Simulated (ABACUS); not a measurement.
**Band-structure run of NaI (part 1 of 2)**

- system: NaI (2 atoms in the cell)
- method: Kohn-Sham DFT of a periodic cell, r2SCAN, SG15 ONCV 1.2 PBE, no spin polarisation (ABACUS 3.10.1)

The structure derives from an entry of the Crystallography Open Database. It belongs to a series of runs on one base structure; here: bands on the converged density.

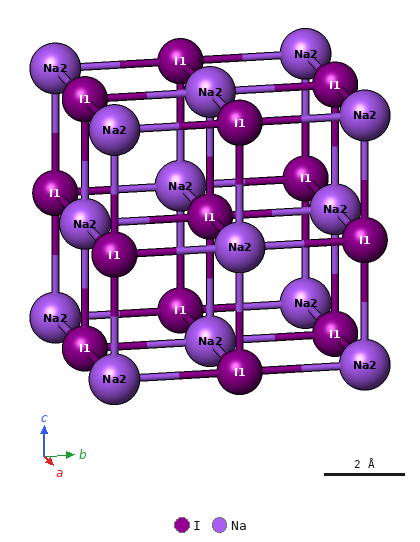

The structure (ball-and-stick view of the cell 4 times as large as that of the calculation, set on its symmetry axes, seen slightly off an axis; atoms are numbered from 1 in the order of the input). Near neighbours in the crystal (not all of them lie inside the picture): I has 6 Na at 3.24 Å; Na has 6 I at 3.24 Å.

Input:
```
INPUT_PARAMETERS
suffix              NaI
calculation         nscf
basis_type          pw
pseudo_dir          ./
symmetry            -1
dft_functional      MGGA_X_R2SCAN+MGGA_C_R2SCAN
ecutwfc             103.0
pseudo_rcut         10
nspin               1
nbands              23
ks_solver           dav
smearing_method     fd
smearing_sigma      0.00367493
scf_thr             1e-08
scf_nmax            100
mixing_type         broyden
mixing_beta         0.7
mixing_tau          1
init_chg            file
pw_diag_thr         1e-07
out_band            1
kpar                4
```

File STRU:
```
ATOMIC_SPECIES
I 126.9045 I_ONCV_PBE-1.2.upf
Na 22.9898 Na_ONCV_PBE-1.2.upf

LATTICE_CONSTANT
1.8897261246

LATTICE_VECTORS
0.0000000000 3.2364000000 3.2364000000
3.2364000000 0.0000000000 3.2364000000
3.2364000000 3.2364000000 0.0000000000

ATOMIC_POSITIONS
Direct

I
0.0
1
0.5000000000 0.5000000000 0.5000000000 1 1 1

Na
0.0
1
0.0000000000 0.0000000000 0.0000000000 1 1 1
```

File KPT:
```
K_POINTS
12
Line
0.00000000 0.00000000 0.00000000 10 // G
0.50000000 0.00000000 0.50000000 10 // X
0.50000000 0.25000000 0.75000000 10 // W
0.37500000 0.37500000 0.75000000 10 // K
0.00000000 0.00000000 0.00000000 10 // G
0.50000000 0.50000000 0.50000000 10 // L
0.62500000 0.25000000 0.62500000 10 // U
0.50000000 0.25000000 0.75000000 10 // W
0.50000000 0.50000000 0.50000000 10 // L
0.37500000 0.37500000 0.75000000 1 // K
0.62500000 0.25000000 0.62500000 10 // U
0.50000000 0.00000000 0.50000000 1 // X
```

Command:
```bash
OMP_NUM_THREADS=1 mpirun -np 4 abacus > log
```

What the program printed:
```
ABACUS v3.10.1

               Atomic-orbital Based Ab-initio Computation at UStc

 ------------------------------------------------------------------------------------

 READING GENERAL INFORMATION
                           global_out_dir = OUT.NaI/
                           global_in_card = INPUT
                               pseudo_dir = ./
                              orbital_dir =
                                    DSIZE = 4
                                    GSIZE = 1

 READING UNITCELL INFORMATION
                                    ntype = 2
                  lattice constant (Bohr) = 1.88973
              lattice constant (Angstrom) = 1

 READING ATOM TYPE 1
                               atom label = I
                      L=0, number of zeta = 1
                      L=1, number of zeta = 1
                      L=2, number of zeta = 1
             number of atom for this type = 1

 READING ATOM TYPE 2
                               atom label = Na
                      L=0, number of zeta = 1
                      L=1, number of zeta = 1
                      L=2, number of zeta = 1
             number of atom for this type = 1

                        TOTAL ATOM NUMBER = 2
DIRECT COORDINATES
    atom                   x                   y                   z     mag                  vx                  vy                  vz
taud_I1            0.5000000000        0.5000000000        0.5000000000  0.0000        0.0000000000        0.0000000000        0.0000000000
taud_Na1            0.0000000000        0.0000000000        0.0000000000  0.0000        0.0000000000        0.0000000000        0.0000000000

                          Volume (Bohr^3) = 457.523
                             Volume (A^3) = 67.7979

 Lattice vectors: (Cartesian coordinate: in unit of a_0)
                   +0             +3.2364             +3.2364
              +3.2364                  +0             +3.2364
              +3.2364             +3.2364                  +0
 Reciprocal vectors: (Cartesian coordinate: in unit of 2 pi/a_0)
            -0.154493           +0.154493           +0.154493
            +0.154493           -0.154493           +0.154493
            +0.154493           +0.154493           -0.154493
 The esolver type has been set to : ksdft_pw

                PAO radial cut off (Bohr) = 10

 Read in pseudopotential file is I_ONCV_PBE-1.2.upf
                     pseudopotential type = NC
          exchange-correlation functional = PBE
                 nonlocal core correction = 0
                        valence electrons = 17
                                     lmax = 2
                           number of zeta = 0
                     number of projectors = 6
                           L of projector = 0
                           L of projector = 0
                           L of projector = 1
                           L of projector = 1
                           L of projector = 2
                           L of projector = 2
 XC functional updated to : MGGA_X_R2SCAN+MGGA_C_R2SCAN
          exchange-correlation functional = MGGA_X_R2SCAN+MGGA_C_R2SCAN
                PAO radial cut off (Bohr) = 10

 Read in pseudopotential file is Na_ONCV_PBE-1.2.upf
                     pseudopotential type = NC
          exchange-correlation functional = PBE
                 nonlocal core correction = 0
                        valence electrons = 9
                                     lmax = 1
                           number of zeta = 0
                     number of projectors = 4
                           L of projector = 0
                           L of projector = 0
                           L of projector = 1
                           L of projector = 1
 XC functional updated to : MGGA_X_R2SCAN+MGGA_C_R2SCAN
          exchange-correlation functional = MGGA_X_R2SCAN+MGGA_C_R2SCAN
     initial pseudo atomic orbital number = 0

 SETUP THE ELECTRONS NUMBER
             electron number of element I = 17
       total electron number of element I = 17
            electron number of element Na = 9
      total electron number of element Na = 9
            AUTOSET number of electrons:  = 26
                           occupied bands = 13
                                   NBANDS = 23
                                   NLOCAL = 18

%%%%%%%%%%%%%%%%%%%%%%%%%%%%%%%%%%%%%%%%%%%%%%%%%%%%%%%%%%%%%%%%%%%%%%%%%%%%%%%%%%%%%%%%%%%%%%%%%%%%%%%%%%
 Warning: the number of valence electrons in pseudopotential > 7 for I: [Kr] 4d10 5s2 5p5
 Warning: the number of valence electrons in pseudopotential > 1 for Na: [Ne] 3s1
 Pseudopotentials with additional electrons can yield (more) accurate outcomes, but may be less efficient.
 If you're confident that your chosen pseudopotential is appropriate, you can safely ignore this warning.
%%%%%%%%%%%%%%%%%%%%%%%%%%%%%%%%%%%%%%%%%%%%%%%%%%%%%%%%%%%%%%%%%%%%%%%%%%%%%%%%%%%%%%%%%%%%%%%%%%%%%%%%%%

 SETUP THE PLANE WAVE BASIS
 energy cutoff for charge/potential (unit:Ry) = 412
            fft grid for charge/potential = [ 60, 60, 60 ]
                        fft grid division = [ 1, 1, 1 ]
        big fft grid for charge/potential = [ 60, 60, 60 ]
                                     nbxx = 216000
                                     nrxx = 216000

 SETUP PLANE WAVES FOR CHARGE/POTENTIAL
                    number of plane waves = 64623
                         number of sticks = 2107

 PARALLEL PW FOR CHARGE/POTENTIAL
     PROC   COLUMNS(POT)             PW
        1           2107          64623
 --------------- sum -------------------
        1           2107          64623
                            number of |g| = 523
                                  max |g| = 37.234
                                  min |g| = 0

----------- Double Check Mixing Parameters Begin ------------
mixing_type: broyden
mixing_beta: 0.7
mixing_gg0: 1
mixing_gg0_min: 0.1
mixing_ndim: 8
----------- Double Check Mixing Parameters End ------------

 SETUP K-POINTS
                                    nspin = 1
                                   nkstot = 102
K-POINTS DIRECT COORDINATES
 KPOINTS    DIRECT_X    DIRECT_Y    DIRECT_Z  WEIGHT
       1  0.00000000  0.00000000  0.00000000  1.0000
       2  0.05000000  0.00000000  0.05000000  1.0000
       3  0.10000000  0.00000000  0.10000000  1.0000
       4  0.15000000  0.00000000  0.15000000  1.0000
       5  0.20000000  0.00000000  0.20000000  1.0000
       6  0.25000000  0.00000000  0.25000000  1.0000
       7  0.30000000  0.00000000  0.30000000  1.0000
       8  0.35000000  0.00000000  0.35000000  1.0000
       9  0.40000000  0.00000000  0.40000000  1.0000
      10  0.45000000  0.00000000  0.45000000  1.0000
      11  0.50000000  0.00000000  0.50000000  1.0000
      12  0.50000000  0.02500000  0.52500000  1.0000
      13  0.50000000  0.05000000  0.55000000  1.0000
      14  0.50000000  0.07500000  0.57500000  1.0000
      15  0.50000000  0.10000000  0.60000000  1.0000
      16  0.50000000  0.12500000  0.62500000  1.0000
      17  0.50000000  0.15000000  0.65000000  1.0000
      18  0.50000000  0.17500000  0.67500000  1.0000
      19  0.50000000  0.20000000  0.70000000  1.0000
      20  0.50000000  0.22500000  0.72500000  1.0000
      21  0.50000000  0.25000000  0.75000000  1.0000
      22  0.48750000  0.26250000  0.75000000  1.0000
      23  0.47500000  0.27500000  0.75000000  1.0000
      24  0.46250000  0.28750000  0.75000000  1.0000
      25  0.45000000  0.30000000  0.75000000  1.0000
      26  0.43750000  0.31250000  0.75000000  1.0000
      27  0.42500000  0.32500000  0.75000000  1.0000
      28  0.41250000  0.33750000  0.75000000  1.0000
      29  0.40000000  0.35000000  0.75000000  1.0000
      30  0.38750000  0.36250000  0.75000000  1.0000
[... 72 further k points ...]

           k-point number in this process = 26
       minimum distributed K point number = 25

[... K-POINTS CARTESIAN COORDINATES: 26 rows ...]

[... K-POINTS DIRECT COORDINATES: 26 rows ...]

 SETUP PLANE WAVES FOR WAVE FUNCTIONS
     energy cutoff for wavefunc (unit:Ry) = 103
              fft grid for wave functions = [ 60, 60, 60 ]
                    number of plane waves = 9505
                         number of sticks = 595

 PARALLEL PW FOR WAVE FUNCTIONS
     PROC   COLUMNS(POT)             PW
        1            595           9505
 --------------- sum -------------------
        1            595           9505

 SETUP NONLOCAL PSEUDOPOTENTIALS IN PLANE WAVE BASIS
 I non-local projectors:
 projector 1 L=0
 projector 2 L=0
 projector 3 L=1
 projector 4 L=1
 projector 5 L=2
 projector 6 L=2
 Na non-local projectors:
 projector 1 L=0
 projector 2 L=0
 projector 3 L=1
 projector 4 L=1
      TOTAL NUMBER OF NONLOCAL PROJECTORS = 26

 Init Non-Local PseudoPotential table :
 Init Non-Local-Pseudopotential done.

                                     npwx = 8144

 -------------------------------------------
 NONSELF-CONSISTENT
 -------------------------------------------
                                 init_chg = file
 try to read charge from file
 Read in the charge density: OUT.NaI//NaI-CHARGE-DENSITY.restart
 try to read kinetic energy density from file
 Read in the kinetic energy density: OUT.NaI//NaI-TAU-DENSITY.restart

 PW ALGORITHM --------------- ION=   1  ELEC=   1--------------------------------

 k(1/102) Iter steps (avg)=12 threshold=1e-07

 k(2/102) Iter steps (avg)=12 threshold=1e-07

 k(3/102) Iter steps (avg)=12 threshold=1e-07

 k(4/102) Iter steps (avg)=12 threshold=1e-07
 k(5/102) Iter steps (avg)=13 threshold=1e-07
```

The ABACUS run behind this: 2 atoms in its input, one SCF iteration, on 4 MPI ranks of Intel Xeon 6975P-C (Granite Rapids).
